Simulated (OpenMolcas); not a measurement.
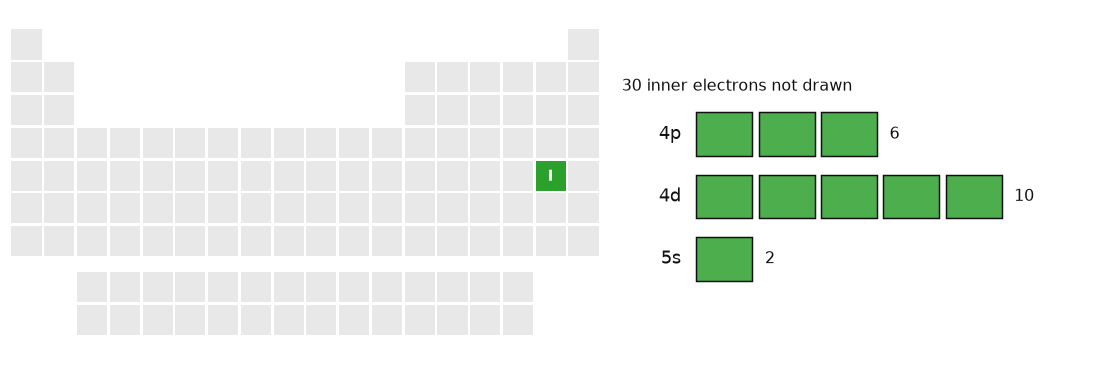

Figure 1. Left, the place of iodine in the periodic table; right, the outer shells of the leading configuration of the lowest level: a box for each of the 2l + 1 orbitals, shaded by the share of the shell that is filled, with the electron count at the right.

# Run report: I⁵⁺, multiconfigurational calculation

System: I⁵⁺.
Method: state-averaged SS-RASPT2, IPEA shift 0, real shift 0.5 hartree, active space 2 electrons in the shells 5s 5p 5d; RAS3 5d with at most 2 electrons, basis ANO-RCC-VQZP, X2C scalar Hamiltonian, spin-orbit coupling by RASSI with atomic mean-field integrals (OpenMolcas).

**Input file**
```
&GATEWAY
Coord
1

I 0.0 0.0 0.0
Basis=ANO-RCC-VQZP
Group=XYZ
NoMove
AngMom=0.0 0.0 0.0
AMFI
RX2C
&SEWARD
&RASSCF
FileOrb=start.orb
Symmetry=1
Spin=3
nActEl=2 0 0
Inactive=14 9
Ras2=1 3
CIRoot=3 3 1
SDav=3
CIMx=300
Iter=120 100
PrWF=0.3
OrbListing=Nothing
MaxOrb=0
Atom
>>> COPY $Project.JobIph JOBPRE
&RASSCF
FileOrb=start.orb
Symmetry=1
Spin=3
nActEl=2 0 2
Inactive=14 9
Ras2=1 3
Ras3=5 0
CIRoot=3 3 1
SDav=18
CIMx=300
Iter=120 100
PrWF=0.3
OrbListing=Nothing
MaxOrb=0
Thrs=2.0e-7 1.0e-1 5.0e-4
Atom
>>> COPY $Project.JobIph JOB001
&RASSCF
FileOrb=start.orb
Symmetry=1
Spin=1
nActEl=2 0 2
Inactive=14 9
Ras2=1 3
Ras3=5 0
CIRoot=7 7 1
SDav=27
CIMx=300
Iter=120 100
PrWF=0.3
OrbListing=Nothing
MaxOrb=0
Thrs=2.0e-7 1.0e-1 5.0e-4
Atom
>>> COPY $Project.JobIph JOB002
&RASSCF
FileOrb=start.orb
Symmetry=2
Spin=3
nActEl=2 0 2
Inactive=14 9
Ras2=1 3
Ras3=5 0
CIRoot=3 3 1
SDav=18
CIMx=300
Iter=120 100
PrWF=0.3
OrbListing=Nothing
MaxOrb=0
Thrs=2.0e-7 1.0e-1 5.0e-4
Atom
>>> COPY $Project.JobIph JOB003
&RASSCF
FileOrb=start.orb
Symmetry=2
Spin=1
nActEl=2 0 2
Inactive=14 9
Ras2=1 3
Ras3=5 0
CIRoot=3 3 1
SDav=18
CIMx=300
Iter=120 100
PrWF=0.3
OrbListing=Nothing
MaxOrb=0
Thrs=2.0e-7 1.0e-1 5.0e-4
Atom
>>> COPY $Project.JobIph JOB004
&RASSI
NrOfJobIphs=4 3 7 3 3
1 2 3
1 2 3 4 5 6 7
1 2 3
1 2 3
IphNames
JOB001
JOB002
JOB003
JOB004
EJob
SpinOrbit
DIPRint=1.0
SOCoupling=1000.0
Subsets=2
MEES
Property=10
'ANGMOM' 1 'ANGMOM' 2 'ANGMOM' 3 'MLTPL  1' 1 'MLTPL  1' 2 'MLTPL  1' 3
'AMFI' 1 'AMFI' 2 'AMFI' 3 'MLTPL  2' 6
SOProperty=3
'ANGMOM' 1 'ANGMOM' 2 'ANGMOM' 3
>>> COPY JOB001 $Project.JobIph
&CASPT2
Multistate=3 1 2 3
NoMult
Frozen=14 9
IPEA=0.0
Shift=0.5
MaxIter=60
WThr=0.0 0.3 0.05
PrWF=0.5
NoMix
>>> COPY JOB002 $Project.JobIph
&CASPT2
Multistate=7 1 2 3 4 5 6 7
NoMult
Frozen=14 9
IPEA=0.0
Shift=0.5
MaxIter=60
WThr=0.0 0.3 0.05
PrWF=0.5
NoMix
>>> COPY JOB003 $Project.JobIph
&CASPT2
Multistate=3 1 2 3
NoMult
Frozen=14 9
IPEA=0.0
Shift=0.5
MaxIter=60
WThr=0.0 0.3 0.05
PrWF=0.5
NoMix
>>> COPY JOB004 $Project.JobIph
&CASPT2
Multistate=3 1 2 3
NoMult
Frozen=14 9
IPEA=0.0
Shift=0.5
MaxIter=60
WThr=0.0 0.3 0.05
PrWF=0.5
NoMix
```

The file start.orb holds starting orbitals from an earlier step. A driver script formed the levels outside the program, from RASSI's spin-orbit matrix and the CASPT2 energies (for multi-state variants, the effective Hamiltonian), averaged over the components of each term or state. The log and the time are those of the CASPT2 step.

Hardware: 1 thread of Arm Neoverse V1, 24 GiB of memory available, shared host.

Run as:
```bash
OMP_NUM_THREADS=1 MOLCAS_MEM=2252 MOLCAS_PROJECT=a pymolcas a.inp > a.log  # once for each step of the input, in one work folder
```

**The program's output (extracts)**
```
--- CASPT2 ---
Orbital specifications:
      -----------------------

      Symmetry species                           1   2
                                                ag  au
      Frozen orbitals                           14   9
      Inactive orbitals                          0   0
      Active orbitals                            6   3
      Secondary orbitals                        31  30
      Deleted orbitals                           0   0
      Number of basis functions                 51  42
Type of calculation                        SS-CASPT2
      Fock operator                              state-specific
      IPEA shift                                 0.00
      Real shift                                 0.50
      Imaginary shift                            0.00
      The input orbitals will be transformed to quasi-canonical
Reference energy:       -7106.3689457361
      E2 (Non-variational):      -0.0009762023
      Shift correction:          -0.0001370430
      E2 (Variational):          -0.0011132453
      Total energy:           -7106.3700589815
      Residual norm:              0.0000005879
      Reference weight:           0.99973
      Contributions to the CASPT2 correlation energy
      Active & Virtual Only:         -0.0009762023
      One Inactive Excited:           0.0000000000
      Two Inactive Excited:           0.0000000000
Reference energy:       -7106.3689457361
      E2 (Non-variational):      -0.0009762023
      Shift correction:          -0.0001370430
      E2 (Variational):          -0.0011132453
      Total energy:           -7106.3700589815
      Residual norm:              0.0000005879
      Reference weight:           0.99973
      Contributions to the CASPT2 correlation energy
      Active & Virtual Only:         -0.0009762023
      One Inactive Excited:           0.0000000000
      Two Inactive Excited:           0.0000000000
::    CASPT2 Root  1     Total energy:  -7106.37005898
::    CASPT2 Root  2     Total energy:  -7106.37005898
::    CASPT2 Root  3     Total energy:  -7106.37005898
--- CASPT2 ---
Orbital specifications:
      -----------------------

      Symmetry species                           1   2
                                                ag  au
      Frozen orbitals                           14   9
      Inactive orbitals                          0   0
      Active orbitals                            6   3
      Secondary orbitals                        31  30
      Deleted orbitals                           0   0
      Number of basis functions                 51  42
Type of calculation                        SS-CASPT2
      Fock operator                              state-specific
      IPEA shift                                 0.00
      Real shift                                 0.50
      Imaginary shift                            0.00
      The input orbitals will be transformed to quasi-canonical
Reference energy:       -7107.3223357841
      E2 (Non-variational):      -0.0040699932
      Shift correction:          -0.0004842122
      E2 (Variational):          -0.0045542054
      Total energy:           -7107.3268899895
      Residual norm:              0.0000001363
      Reference weight:           0.99903
      Contributions to the CASPT2 correlation energy
      Active & Virtual Only:         -0.0040699932
      One Inactive Excited:           0.0000000000
      Two Inactive Excited:           0.0000000000
Reference energy:       -7106.3821925603
      E2 (Non-variational):      -0.0013797064
      Shift correction:          -0.0002465357
      E2 (Variational):          -0.0016262420
      Total energy:           -7106.3838188024
      Residual norm:              0.0000001907
      Reference weight:           0.99951
      Contributions to the CASPT2 correlation energy
      Active & Virtual Only:         -0.0013797064
      One Inactive Excited:           0.0000000000
      Two Inactive Excited:           0.0000000000
::    CASPT2 Root  1     Total energy:  -7107.32688999
::    CASPT2 Root  2     Total energy:  -7106.38381880
::    CASPT2 Root  3     Total energy:  -7106.38381849
::    CASPT2 Root  4     Total energy:  -7106.38381849
::    CASPT2 Root  5     Total energy:  -7106.38381850
::    CASPT2 Root  6     Total energy:  -7106.38381856
::    CASPT2 Root  7     Total energy:  -7106.22836156
--- CASPT2 ---
Orbital specifications:
      -----------------------

      Symmetry species                           1   2
                                                ag  au
      Frozen orbitals                           14   9
      Inactive orbitals                          0   0
      Active orbitals                            6   3
      Secondary orbitals                        31  30
      Deleted orbitals                           0   0
      Number of basis functions                 51  42
Type of calculation                        SS-CASPT2
      Fock operator                              state-specific
      IPEA shift                                 0.00
      Real shift                                 0.50
      Imaginary shift                            0.00
      The input orbitals will be transformed to quasi-canonical
Reference energy:       -7106.9180139298
      E2 (Non-variational):      -0.0007459757
      Shift correction:          -0.0000900872
      E2 (Variational):          -0.0008360628
      Total energy:           -7106.9188499927
      Residual norm:              0.0000004178
      Reference weight:           0.99982
      Contributions to the CASPT2 correlation energy
      Active & Virtual Only:         -0.0007459757
      One Inactive Excited:           0.0000000000
      Two Inactive Excited:           0.0000000000
Reference energy:       -7106.9180139298
      E2 (Non-variational):      -0.0007459757
      Shift correction:          -0.0000900872
      E2 (Variational):          -0.0008360628
      Total energy:           -7106.9188499927
      Residual norm:              0.0000004178
      Reference weight:           0.99982
      Contributions to the CASPT2 correlation energy
      Active & Virtual Only:         -0.0007459757
      One Inactive Excited:           0.0000000000
      Two Inactive Excited:           0.0000000000
::    CASPT2 Root  1     Total energy:  -7106.91884999
::    CASPT2 Root  2     Total energy:  -7106.91884999
::    CASPT2 Root  3     Total energy:  -7106.91884999
--- CASPT2 ---
Orbital specifications:
      -----------------------

      Symmetry species                           1   2
                                                ag  au
      Frozen orbitals                           14   9
      Inactive orbitals                          0   0
      Active orbitals                            6   3
      Secondary orbitals                        31  30
      Deleted orbitals                           0   0
      Number of basis functions                 51  42
Type of calculation                        SS-CASPT2
      Fock operator                              state-specific
      IPEA shift                                 0.00
      Real shift                                 0.50
      Imaginary shift                            0.00
      The input orbitals will be transformed to quasi-canonical
Reference energy:       -7106.7327017062
      E2 (Non-variational):      -0.0058691203
      Shift correction:          -0.0007632529
      E2 (Variational):          -0.0066323732
      Total energy:           -7106.7393340794
      Residual norm:              0.0000000994
      Reference weight:           0.99848
      Contributions to the CASPT2 correlation energy
      Active & Virtual Only:         -0.0058691203
      One Inactive Excited:           0.0000000000
      Two Inactive Excited:           0.0000000000
Reference energy:       -7106.7327017062
      E2 (Non-variational):      -0.0058691203
      Shift correction:          -0.0007632529
      E2 (Variational):          -0.0066323732
      Total energy:           -7106.7393340794
      Residual norm:              0.0000000994
      Reference weight:           0.99848
      Contributions to the CASPT2 correlation energy
      Active & Virtual Only:         -0.0058691203
      One Inactive Excited:           0.0000000000
      Two Inactive Excited:           0.0000000000
::    CASPT2 Root  1     Total energy:  -7106.73933408
::    CASPT2 Root  2     Total energy:  -7106.73933408
::    CASPT2 Root  3     Total energy:  -7106.73933408
```

**Spin-orbit levels, grouped by J and assigned**

| Configuration | Level | E (eV) | LS purity (%) | Landé g |
| --- | --- | --- | --- | --- |
| 5s² | ¹S₀ | 0 | 100 | – |
| 5s 5p | ³P°₀ | 10.12 | 100 | – |
| 5s 5p | ³P°₁ | 10.53 | 99 | 1.494 |
| 5s 5p | ³P°₂ | 11.60 | 100 | 1.501 |
| 5s 5p | ¹P°₁ | 16.07 | 99 | 1.007 |
| 5p² | ³P₀ | 24.75 | 94 | – |
| 5p² | ¹D₂ | 25.35 | 79 | 1.106 |
| 5p² | ³P₁ | 25.56 | 100 | 1.501 |
| 5p² | ³P₂ | 26.83 | 79 | 1.395 |

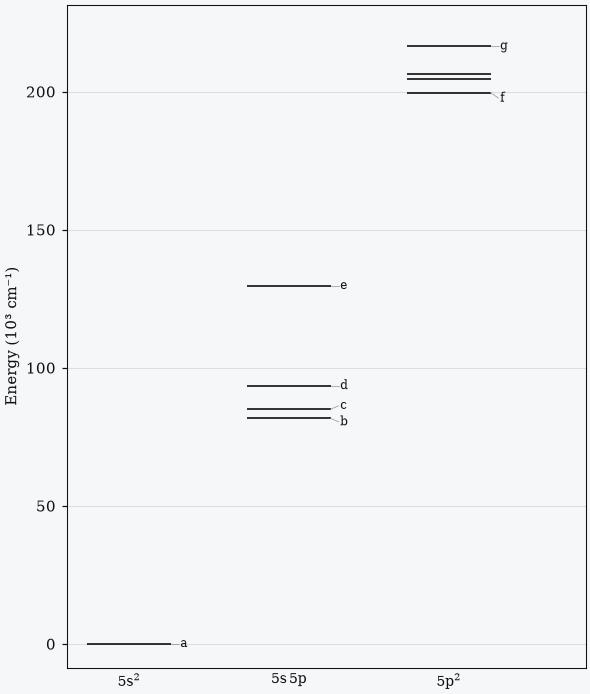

Figure 2. The lowest computed levels of I⁵⁺ (iodine, Z = 53), 7 of them lettered. a: 5s² ¹S₀ at 0; b: 5s 5p ³P°₀ at 81,700 cm⁻¹; c: 5s 5p ³P°₁ at 85,000 cm⁻¹; d: 5s 5p ³P°₂ at 93,500 cm⁻¹; e: 5s 5p ¹P°₁ at 130,000 cm⁻¹; f: 5p² ³P₀ at 200,000 cm⁻¹; g: 5p² ³P₂ at 216,000 cm⁻¹.

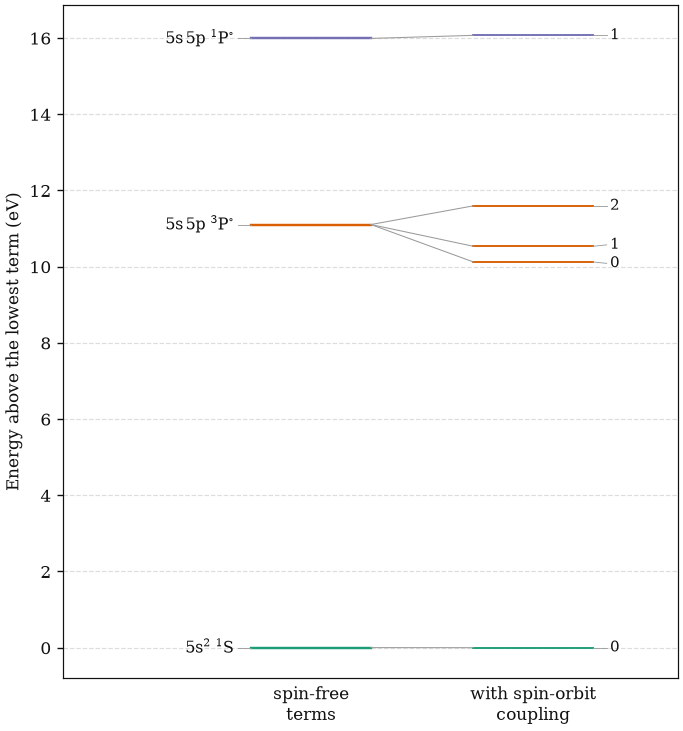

Figure 3. Terms of I⁵⁺ (iodine, Z = 53) without and with spin-orbit coupling; numbers at the right are J. 5s² ¹S (at 0) gives the one level J = 0; 5s 5p ³P° (at 11.1 eV) splits over 1.47 eV into J = 0, 1, 2 from the bottom up (normal); 5s 5p ¹P° (at 16.0 eV) gives the one level J = 1. The ground level lies 0.00193 eV below the lowest term.

**Results in brief**

```
                                 quantity                                       value
                                  outcome                                   converged
                             lowest level                                     5s² ¹S₀
                      first excited level  5s 5p ³P°₀, 81,652 cm⁻¹ (measured: 85,666)
      energy of the lowest spin-free term                         −7107.32689 hartree
    energy of the lowest spin-orbit level                         −7107.32696 hartree
                CASPT2 correlation energy                             −0.0046 hartree
largest spread among components of a term                                    0.1 cm⁻¹
                  lowest reference weight                                       0.996
                                wall time                                       4.9 s
```

**Remarks**

To bear in mind: extra active shells serve correlation only, their own levels not computed; only configurations of the active space are included.
